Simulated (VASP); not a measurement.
# Ba2CaMoO6: cell size against the level of theory, part 2 of 3

Which functional gives the lattice of Ba2CaMoO6 as experiment finds it, and is a dearer one worth its cost? The start is a cell from a database of measured crystal structures.

VASP 6.6.1, plane waves and PAW; the level of theory is named at each step.

Still holding for the runs below: This run has no spin polarisation, although Mo can carry a moment.

So far. Step 2 (Relaxation with LDA): It ends with forces under 0.001 eV/Å and a pressure of 0.02 GPa. The volume lies -3.4 % from that of the database's start, which holds the thermal and zero-point expansion of its experiment. LDA is known to overbind. The conventional cell has a = 8.285 Å.

## 3. Relaxation with PBEsol

This step: PBEsol; plane waves and PAW (Ba_sv, Ca_sv, Mo_sv, O) (VASP 6.6.1).

PBEsol restores the gradient expansion of exchange and is tuned for the cells of solids.

INCAR

```
SYSTEM = Ba2CaMoO6
PREC = Accurate
ENCUT = 560
EDIFF = 1E-06
NELM = 100
ISMEAR = -1
SIGMA = 0.05
LREAL = .FALSE.
ALGO = Normal
GGA = PS
NBANDS = 50
LASPH = .TRUE.
LORBIT = 11
LWAVE = .FALSE.
LCHARG = .FALSE.
KPAR = 8
IBRION = 2
NSW = 60
ISIF = 3
EDIFFG = -0.01
```

POSCAR

```
Ba2CaMoO6
1.0
    0.0000000000      4.1900565000      4.1900565000
    4.1900565000      0.0000000000      4.1900565000
    4.1900565000      4.1900565000      0.0000000000
Ba Ca Mo O
2 1 1 6
Direct
    0.2500000000      0.2500000000      0.2500000000
    0.7500000000      0.7500000000      0.7500000000
    0.0000000000      0.0000000000      0.0000000000
    0.5000000000      0.5000000000      0.5000000000
    0.7281400000      0.2718600000      0.2718600000
    0.2718600000      0.7281400000      0.2718600000
    0.2718600000      0.7281400000      0.7281400000
    0.7281400000      0.2718600000      0.7281400000
    0.2718600000      0.2718600000      0.7281400000
    0.7281400000      0.7281400000      0.2718600000
```

KPOINTS

```
Automatic mesh
0
Gamma
4 4 4
0 0 0
```

Potentials, in the order of the species: Ba_sv, Ca_sv, Mo_sv and O (PBE family, release 64).

Launch:

```
$ mpirun -np 8 vasp_std
```

The log of the run:

```text
[banner, memory and clock lines left out]
running    8 mpi-ranks, on    1 nodes
 distrk:  each k-point on    1 cores,    8 groups
 distr:  one band on    1 cores,    1 groups

 POSCAR found type information on POSCAR BaCaMoO
 POSCAR found :  4 types and      10 ions
 [... a notice as in an earlier step ...]

 [... a notice as in an earlier step ...]

 LDA part: xc-table for (Slater+PW92), standard interpolation
 POSCAR, INCAR and KPOINTS ok, starting setup
 FFT: planning ... GRIDC
 FFT: planning ... GRID_SOFT
 FFT: planning ... GRID
 WAVECAR not read
 entering main loop
       N       E                     dE             d eps       ncg     rms          rms(c)
DAV:   1     0.757868913272E+03    0.75787E+03   -0.45253E+04   800   0.166E+03
DAV:   2    -0.364913234978E+02   -0.79436E+03   -0.76751E+03  1010   0.409E+02
DAV:   3    -0.904171764917E+02   -0.53926E+02   -0.53549E+02  1000   0.113E+02
DAV:   4    -0.925702816493E+02   -0.21531E+01   -0.21501E+01  1312   0.184E+01
DAV:   5    -0.926008230648E+02   -0.30541E-01   -0.30531E-01  1048   0.221E+00    0.575E+01
DAV:   6    -0.783038354594E+02    0.14297E+02   -0.93214E+01   860   0.450E+01    0.119E+01
DAV:   7    -0.773595199630E+02    0.94432E+00   -0.15215E+01   904   0.190E+01    0.129E+01
DAV:   8    -0.769978665399E+02    0.36165E+00   -0.15022E+00   952   0.629E+00    0.208E+00
DAV:   9    -0.769913618453E+02    0.65047E-02   -0.16091E-01  1184   0.173E+00    0.135E+00
DAV:  10    -0.769860117647E+02    0.53501E-02   -0.49670E-02  1000   0.123E+00    0.316E-01
DAV:  11    -0.769854939338E+02    0.51783E-03   -0.69052E-03   958   0.399E-01    0.978E-02
DAV:  12    -0.769855191796E+02   -0.25246E-04   -0.55827E-04  1024   0.129E-01    0.359E-02
DAV:  13    -0.769855494252E+02   -0.30246E-04   -0.72024E-05  1022   0.468E-02    0.734E-03
DAV:  14    -0.769855499390E+02   -0.51378E-06   -0.12421E-05   984   0.158E-02    0.752E-03
DAV:  15    -0.769855493100E+02    0.62903E-06   -0.12561E-06   630   0.570E-03
   1 F= -.76985549E+02 E0= -.76985549E+02  d E =-.769855E+02
 curvature:   0.00 expect dE= 0.000E+00 dE for cont linesearch  0.000E+00
 trial: gam= 0.00000 g(F)=  0.341E-01 g(S)=  0.316E-06 ort = 0.000E+00 (trialstep = 0.100E+01)
 search vector abs. value=  0.341E-01
 bond charge predicted
       N       E                     dE             d eps       ncg     rms          rms(c)
DAV:   1    -0.769828356899E+02    0.27142E-02   -0.93573E+00   816   0.134E+01    0.233E+00
DAV:   2    -0.769899158175E+02   -0.70801E-02   -0.14982E-01   952   0.188E+00    0.152E+00
DAV:   3    -0.769887682800E+02    0.11475E-02   -0.83340E-03  1132   0.509E-01    0.313E-01
DAV:   4    -0.769886512042E+02    0.11708E-03   -0.24949E-03   952   0.243E-01    0.195E-01
DAV:   5    -0.769885796538E+02    0.71550E-04   -0.40682E-04   930   0.981E-02    0.250E-02
DAV:   6    -0.769885739012E+02    0.57526E-05   -0.23661E-05  1008   0.249E-02    0.135E-02
DAV:   7    -0.769885720352E+02    0.18660E-05   -0.49366E-06   940   0.128E-02    0.174E-03
DAV:   8    -0.769885721588E+02   -0.12358E-06   -0.90037E-07   584   0.469E-03
   2 F= -.76988572E+02 E0= -.76988572E+02  d E =-.302285E-02
[...]
3 F= -.76994815E+02 E0= -.76994815E+02  d E =-.926610E-02
[...]
4 F= -.76996439E+02 E0= -.76996439E+02  d E =-.162371E-02
 trial-energy change:   -0.001624  1 .order   -0.001614   -0.005889    0.002661
 step:   0.6263(harm=  0.6263)  dis= 0.00198  next Energy=   -76.996844 (dE=-0.203E-02)
 bond charge predicted
       N       E                     dE             d eps       ncg     rms          rms(c)
DAV:   1    -0.770012458098E+02   -0.48066E-02   -0.14174E-01   880   0.226E+00    0.662E-01
DAV:   2    -0.769973747110E+02    0.38711E-02   -0.11406E-02   920   0.594E-01    0.149E-01
DAV:   3    -0.769969503865E+02    0.42432E-03   -0.17976E-03  1020   0.201E-01    0.593E-02
DAV:   4    -0.769968670054E+02    0.83381E-04   -0.33973E-04  1050   0.108E-01    0.717E-02
DAV:   5    -0.769968553377E+02    0.11668E-04   -0.12125E-04  1402   0.461E-02    0.326E-02
DAV:   6    -0.769968555921E+02   -0.25432E-06   -0.40078E-05   956   0.317E-02    0.199E-02
DAV:   7    -0.769968528975E+02    0.26946E-05   -0.77839E-06  1016   0.135E-02    0.219E-03
DAV:   8    -0.769968523705E+02    0.52696E-06   -0.10601E-06   686   0.392E-03
   5 F= -.76996852E+02 E0= -.76996852E+02  d E =-.203696E-02
 curvature:  -0.37 expect dE=-0.424E-06 dE for cont linesearch -0.213E-06
 trial: gam=-0.01217 g(F)=  0.148E-06 g(S)=  0.990E-06 ort = 0.663E-04 (trialstep = 0.853E+00)
 search vector abs. value=  0.664E-06
 reached required accuracy - stopping structural energy minimisation
```

It took 45 s on 8 MPI ranks of Intel Xeon 6975P-C (Granite Rapids), shared host; peak memory 3.2 GiB; 5.7 min of CPU time.

From OUTCAR (step 3):

```text
The static configuration has the point symmetry O_h .

 Found      8 irreducible k-points:

   NELECT =      80.0000    total number of electrons

 E-fermi :   3.8962

 k-point     1 :       0.0000    0.0000    0.0000
  band No.  band energies     occupation
    ...
     36       2.4912      2.00000
     37       2.4912      2.00000
     38       2.8220      2.00000
     39       2.8220      2.00000
     40       2.8220      2.00000
     41       5.2950      0.00000
     42       5.2950      0.00000
     43       5.2950      0.00000
     44       7.3064      0.00000
     45       7.3064      0.00000
    ...

 k-point     2 :       0.2500    0.0000    0.0000
  band No.  band energies     occupation
    ...
     36       2.2319      2.00000
     37       2.2319      2.00000
     38       2.5785      2.00000
     39       2.5785      2.00000
     40       2.6918      2.00000
     41       5.4359      0.00000
     42       5.5353      0.00000
     43       5.5353      0.00000
     44       8.0255      0.00000
     45       8.0255      0.00000
    ...

  Total       -0.0082725     -0.0082725     -0.0082725     -0.0000000      0.0000000     -0.0000000
  in kB       -0.0906306     -0.0906306     -0.0906306     -0.0000000      0.0000000     -0.0000000
  external PRESSURE =      -0.0906306 kB  Pullay stress =       0.0000000 kB

  energy-cutoff  :      560.00
  volume of cell :      146.24
      direct lattice vectors                 reciprocal lattice vectors
     0.000000000  4.181655886  4.181655886    -0.119569858  0.119569858  0.119569858
     4.181655886  0.000000000  4.181655886     0.119569858 -0.119569858  0.119569858
     4.181655886  4.181655886  0.000000000     0.119569858  0.119569858 -0.119569858

 POSITION                                       TOTAL-FORCE (eV/Angst)
 -----------------------------------------------------------------------------------
      2.09083      2.09083      2.09083        -0.000000      0.000000      0.000000
      6.27248      6.27248      6.27248        -0.000000      0.000000     -0.000000
      0.00000      0.00000      0.00000        -0.000000      0.000000      0.000000
      4.18166      4.18166      4.18166        -0.000000      0.000000     -0.000000
      2.26264      4.18166      4.18166         0.000716      0.000000      0.000000
      4.18166      2.26264      4.18166        -0.000000      0.000716      0.000000
      6.10067      4.18166      4.18166        -0.000716      0.000000     -0.000000
      4.18166      6.10067      4.18166        -0.000000     -0.000716     -0.000000
      4.18166      4.18166      2.26264        -0.000000      0.000000      0.000716
      4.18166      4.18166      6.10067        -0.000000      0.000000     -0.000716
 -----------------------------------------------------------------------------------
    total drift:                               -0.000000      0.000000      0.000000

  FREE ENERGIE OF THE ION-ELECTRON SYSTEM (eV)
  ---------------------------------------------------
  free  energy   TOTEN  =       -76.9968523705 eV

  energy  without entropy=      -76.9968523702  energy(sigma->0) =      -76.99685237

 total charge
# of ion       s       p       d       tot
------------------------------------------
    1        1.993   5.610   0.258   7.861
    2        1.993   5.610   0.258   7.861
    3        2.046   5.900   0.349   8.294
    4        2.422   6.424   3.558  12.405
    5        1.561   3.445   0.000   5.006
    6        1.561   3.445   0.000   5.006
    7        1.561   3.445   0.000   5.006
    8        1.561   3.445   0.000   5.006
    9        1.561   3.445   0.000   5.006
   10        1.561   3.445   0.000   5.006
--------------------------------------------------
tot         17.819  44.215   4.424  66.458

[... 8 parts as in an earlier step ...]

[... 5 further parts left out ...]
```

CONTCAR:

```
Ba2CaMoO6
   1.00000000000000
     0.0000000000000000    4.1816558860342434    4.1816558860342434
     4.1816558860342434    0.0000000000000000    4.1816558860342434
     4.1816558860342434    4.1816558860342434    0.0000000000000000
  Ba              Ca              Mo              O
     2     1     1     6
Direct
     0.2500000000000000    0.2500000000000000    0.2500000000000000
     0.7500000000000000    0.7500000000000000    0.7500000000000000
     0.0000000000000000    0.0000000000000000    0.0000000000000000
     0.5000000000000000    0.5000000000000000    0.5000000000000000
     0.7294561460787360    0.2705438539212640    0.2705438539212640
     0.2705438539212640    0.7294561460787360    0.2705438539212640
     0.2705438539212640    0.7294561460787360    0.7294561460787360
     0.7294561460787360    0.2705438539212640    0.7294561460787360
     0.2705438539212640    0.2705438539212640    0.7294561460787360
     0.7294561460787360    0.7294561460787360    0.2705438539212640
```

The PAW data sets were made with PBE, which is usual practice but a small mismatch for other functionals.

The steps of the relaxation:

```csv
step,energy less that of the first step (eV),largest force (eV/Å),pressure (GPa),volume (Å³)
1,0.0000,0.3431,0.01,147.13
2,-0.0030,0.2754,-1.30,147.14
3,-0.0093,0.0009,-0.73,147.13
4,-0.0109,0.0021,0.33,145.84
5,-0.0113,0.0007,-0.01,146.24
```

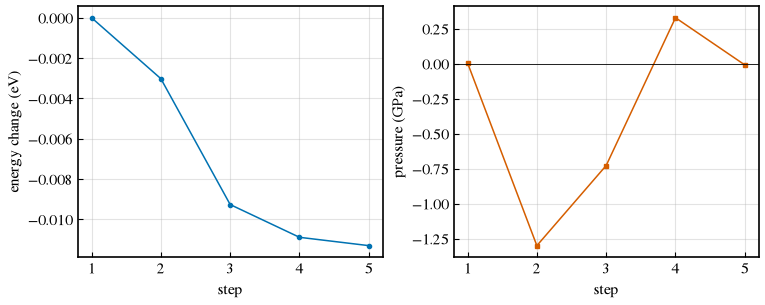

Energy and pressure along the relaxation.

```csv
"conventional cell, symmetrised",before,after,change
a (Å),8.380,8.363,-0.2 %
b (Å),8.380,8.363,-0.2 %
c (Å),8.380,8.363,-0.2 %
volume (Å³/atom),14.71,14.62,-0.6 %
```

The atoms that moved most (Å, as changes of fractional coordinates times the final cell):

```csv
atom,dx,dy,dz,length
O6,0.000,-0.011,0.000,0.011
O5,-0.011,0.000,0.000,0.011
O9,0.000,0.000,-0.011,0.011
O8,0.000,0.011,0.000,0.011
O10,0.000,0.000,0.011,0.011
O7,0.011,0.000,0.000,0.011
```

Final coordinates:

```xyz
10
Lattice="0.0000 4.1817 4.1817 4.1817 0.0000 4.1817 4.1817 4.1817 0.0000" Properties=species:S:1:pos:R:3 pbc="T T T"
Ba    2.0908    2.0908    2.0908
Ba    6.2725    6.2725    6.2725
Ca    0.0000    0.0000    0.0000
Mo    4.1817    4.1817    4.1817
O     2.2626    4.1817    4.1817
O     4.1817    2.2626    4.1817
O     6.1007    4.1817    4.1817
O     4.1817    6.1007    4.1817
O     4.1817    4.1817    2.2626
O     4.1817    4.1817    6.1007
```

This step gave:

```yaml
free_energy_toten: -76.9969 eV
fermi_energy: 3.896 eV
pressure: -0.009063 GPa
scf_cycles_over_all_ionic_steps: 46
gap_on_the_k_mesh: 2.100 eV
least_direct_gap_on_the_k_mesh: 2.177 eV
```

It ends at 14.62 Å³/atom, -0.6 % from the start, with -0.01 GPa left. The conventional cell has a = 8.363 Å.

## 4. Relaxation with r2SCAN

This step: r2SCAN; plane waves and PAW (Ba_sv, Ca_sv, Mo_sv, O) (VASP 6.6.1).

r2SCAN adds the kinetic-energy density, costs more than a GGA and is run with LASPH.

Edit INCAR of step 3 so:

```diff
@@ -9,5 +9,5 @@
 ALGO = Normal
-GGA = PS
+METAGGA = R2SCAN
+LASPH = .TRUE.
 NBANDS = 50
-LASPH = .TRUE.
 LORBIT = 11
```

POSCAR is that of step 3.

KPOINTS is that of step 3.

Launch:

```
$ mpirun -np 8 vasp_std
```

The log of the run:

```text
[banner, memory and clock lines left out]
running    8 mpi-ranks, on    1 nodes
[...]
[... a notice as in an earlier step ...]

 [... a notice as in an earlier step ...]

 LDA part: xc-table for (None), standard interpolation
 POSCAR, INCAR and KPOINTS ok, starting setup
[...]
entering main loop
       N       E                     dE             d eps       ncg     rms          rms(c)
DAV:   1     0.686799078491E+03    0.68680E+03   -0.46275E+04   800   0.170E+03
DAV:   2    -0.134991012110E+03   -0.82179E+03   -0.79423E+03  1010   0.422E+02
DAV:   3    -0.191274015203E+03   -0.56283E+02   -0.55884E+02  1016   0.117E+02
DAV:   4    -0.193661053118E+03   -0.23870E+01   -0.23823E+01  1336   0.194E+01
[...]
DAV:  13    -0.151208863130E+03   -0.18641E-04   -0.44036E-05  1096   0.438E-02    0.156E-02
DAV:  14    -0.151208865628E+03   -0.24978E-05   -0.39723E-06   872   0.116E-02    0.303E-03
DAV:  15    -0.151208864965E+03    0.66312E-06   -0.58307E-07   640   0.456E-03
   1 F= -.15120886E+03 E0= -.15120886E+03  d E =-.151209E+03
[... from here on, the cycles between the ionic steps are left out ...]
   2 F= -.15117686E+03 E0= -.15117686E+03  d E =0.320018E-01
   3 F= -.15122683E+03 E0= -.15122683E+03  d E =-.179645E-01
   4 F= -.15122683E+03 E0= -.15122683E+03  d E =-.179607E-01
   5 F= -.15122757E+03 E0= -.15122757E+03  d E =-.742840E-03
 trial-energy change:   -0.000743  1 .order   -0.000748   -0.001479   -0.000018
 step:   0.8835(harm=  0.8832)  dis= 0.00258  next Energy=  -151.227569 (dE=-0.743E-03)
 reached required accuracy - stopping structural energy minimisation
```

Wall time 2 min (8 MPI ranks); peak memory 3.4 GiB; 16 min of CPU time.

Parts of OUTCAR (step 4):

```text
  Total        0.0272580      0.0272580      0.0272580     -0.0000000     -0.0000000      0.0000000
  in kB        0.2925757      0.2925757      0.2925757     -0.0000000     -0.0000000      0.0000000
  external PRESSURE =       0.2925757 kB  Pullay stress =       0.0000000 kB

 POSITION                                       TOTAL-FORCE (eV/Angst)
 -----------------------------------------------------------------------------------
      2.10514      2.10514      2.10514         0.000000      0.000000      0.000000
      6.31543      6.31543      6.31543        -0.000000     -0.000000      0.000000
      0.00000      4.21029      4.21029         0.000000     -0.000000      0.000000
      4.21029      4.21029      4.21029         0.000000     -0.000000      0.000000
      2.28651      4.21029      4.21029        -0.003550     -0.000000     -0.000000
      4.21029      2.28651      4.21029         0.000000     -0.003550     -0.000000
      6.13407      4.21029      4.21029         0.003550     -0.000000      0.000000
      4.21029      6.13407      4.21029         0.000000      0.003550      0.000000
      4.21029      4.21029      2.28651         0.000000     -0.000000     -0.003550
      4.21029      4.21029      6.13407         0.000000     -0.000000      0.003550
 -----------------------------------------------------------------------------------
    total drift:                               -0.000000     -0.000000      0.000000

  FREE ENERGIE OF THE ION-ELECTRON SYSTEM (eV)
  ---------------------------------------------------
  free  energy   TOTEN  =      -151.2275684685 eV

  energy  without entropy=     -151.2275684685  energy(sigma->0) =     -151.22756847

[... 2 parts as in an earlier step ...]

[... 2 further parts left out ...]
[key lines of the parts left out:]
E-fermi :   3.8036
```

Relaxation path:

```csv
step,energy less that of the first step (eV),largest force (eV/Å),pressure (GPa),volume (Å³)
1,0.0000,0.2942,2.45,147.13
2,0.0320,0.6245,-3.34,151.98
3,-0.0180,0.0688,0.17,148.91
4,-0.0180,0.0620,0.21,148.87
5,-0.0187,0.0035,0.03,149.27
```

```csv
"conventional cell, symmetrised",before,after,change
a (Å),8.380,8.421,+0.5 %
b (Å),8.380,8.421,+0.5 %
c (Å),8.380,8.421,+0.5 %
volume (Å³/atom),14.71,14.93,+1.5 %
```

The relaxed structure:

```xyz
10
Lattice="0.0000 4.2103 4.2103 4.2103 0.0000 4.2103 4.2103 4.2103 0.0000" Properties=species:S:1:pos:R:3 pbc="T T T"
Ba    2.1051    2.1051    2.1051
Ba    6.3154    6.3154    6.3154
Ca    0.0000    0.0000    0.0000
Mo    4.2103    4.2103    4.2103
O     2.2865    4.2103    4.2103
O     4.2103    2.2865    4.2103
O     6.1341    4.2103    4.2103
O     4.2103    6.1341    4.2103
O     4.2103    4.2103    2.2865
O     4.2103    4.2103    6.1341
```

It ends at 14.93 Å³/atom, +1.5 % from the start, with 0.03 GPa left. The conventional cell has a = 8.421 Å.

[end of part 2 of 3]

[Lines on the potential files, build, host, timing and source positions are cut from VASP's logs without a mark.]

[Logs are printed without paths, hosts, clocks, repeated set-up lines and the standing remarks that a program may print on its own settings, such as how far it seeks lower states.]

[Hosts, paths, dates, database ids (printed as entryN), source tags and the programs' standing remarks are cut or masked in the printed files.]

[A measured line is paired with the nearest computed mode of its activity, which favours agreement.]

[In band tables of VASP the shares of atoms and orbitals are scaled to a sum of 1 inside the atoms' spheres.]
